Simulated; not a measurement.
# Single-point calculation of CH2Cl2Si

The run: single-point calculation of CH2Cl2Si. Method and program: RHF-CCSD(T), frozen core/def2-TZVPP.

The geometry is a minimum found at another level. The geometry comes from this level: PBE0-D4/def2-TZVP.

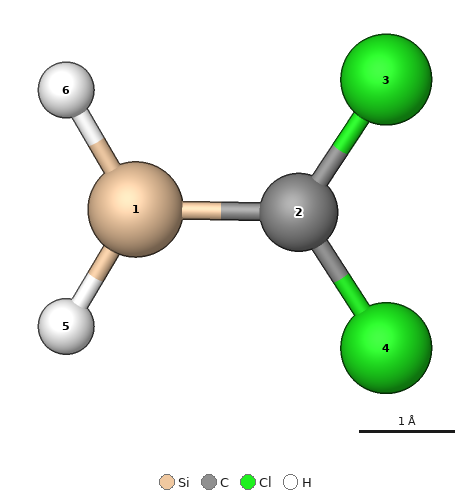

*The structure (ball-and-stick view, seen at an oblique angle; atoms are numbered from 1 in the order of the input).*

Input
```yaml
crystal:
  periodic: [false, false, false]
  atoms:
    - {symbol: Si, position_ang: [-0.416885, 0.807270, -0.171011]}
    - {symbol: C, position_ang: [0.359640, -0.696407, 0.147502]}
    - {symbol: Cl, position_ang: [0.212030, -1.511811, 1.653291]}
    - {symbol: Cl, position_ang: [1.340548, -1.494614, -1.016431]}
    - {symbol: H, position_ang: [-0.250763, 1.455394, -1.482281]}
    - {symbol: H, position_ang: [-1.244561, 1.440167, 0.868931]}
basis:
  gaussian: {orbitals: def2-TZVPP}
correlation: {method: ccsd_t}
```

Run on 2 threads of Arm Neoverse V2, 23 GiB of memory available, shared host.

Launch command:
```bash
dft run in.yaml --threads 2 --pin off --events-out ev --progress --plain --max-ram 4352MiB
```

Output
```
Functional definition: HF
  name "HF"
  cite "Fock, Z. Phys. 61, 126 (1930) doi:10.1007/BF01340294"
  parent pbe
  exchange = exact_x
  correlation = 0
1097 factors; integrals over basis functions are off by at most 8.1e-4 eV
mean field evaluation 1: about -33928.9979 eV, gradient 1.6e1 eV
mean field evaluation 2: about -33929.2911 eV, gradient 1.7e1 eV
mean field evaluation 4: about -33930.5613 eV, gradient 3.7e0 eV
mean field evaluation 8: about -33930.6121 eV, gradient 2.8e-1 eV
mean field evaluation 16: about -33930.6129 eV, gradient 2.1e-6 eV
mean field -33930.61290115 eV, -1246.9270251220 hartree, gradient 2.1e-6 eV, S^2 0.000000; 0 other end points of the search recorded, 0 dependent functions left out; unrestricted orbitals would lower it
16 core orbitals not correlated: weight in the atoms' cores, before any rotation towards them, 1.000 or more for the frozen orbitals, at most 0.000 for the correlated occupied ones
reference -33930.61290115 eV, -1246.9270251220 hartree; 12, 12 occupied and 157, 157 virtual orbitals, 1097 factors
second order -18.05967242 eV of doubles, -0.00000000 eV of singles
cycle   1  -18.62020546 eV  change   -5.6e-1 eV  update   1.1e-1
cycle   2  -19.15657050 eV  change   -5.4e-1 eV  update   3.6e-2
cycle   3  -19.28332773 eV  change   -1.3e-1 eV  update   1.9e-2
cycle   4  -19.27008378 eV  change    1.3e-2 eV  update   5.9e-3
cycle   5  -19.27036064 eV  change   -2.8e-4 eV  update   3.3e-3
cycle   6  -19.27049115 eV  change   -1.3e-4 eV  update   9.9e-4
cycle   7  -19.27034559 eV  change    1.5e-4 eV  update   5.1e-4
cycle   8  -19.27039091 eV  change   -4.5e-5 eV  update   1.6e-4
cycle   9  -19.27039717 eV  change   -6.3e-6 eV  update   5.9e-5
cycle  10  -19.27036177 eV  change    3.5e-5 eV  update   1.7e-5
cycle  11  -19.27036368 eV  change   -1.9e-6 eV  update   5.9e-6
```

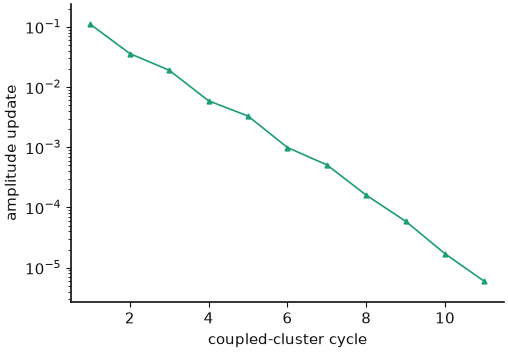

*Convergence of the coupled-cluster equations: amplitude update against the coupled-cluster cycle.*

The residual falls at every step.

```
perturbative correction -0.97328282 eV, -0.0357674840 hartree
Total energy: -33950.85654766 eV, -1247.6709654094 hartree
```

Results in brief

```tsv
quantity	value
outcome	converged
total energy	−33950.8565 eV
mean-field energy	−33930.6129 eV
CCSD correlation	−19.2704 eV
(T) correction	−0.9733 eV
T1 diagnostic	0.014
SCF solution under orbital rotations	stable within restricted orbitals
wall time	37 s (CPU time 72 s)
peak memory	1.7 GiB
```
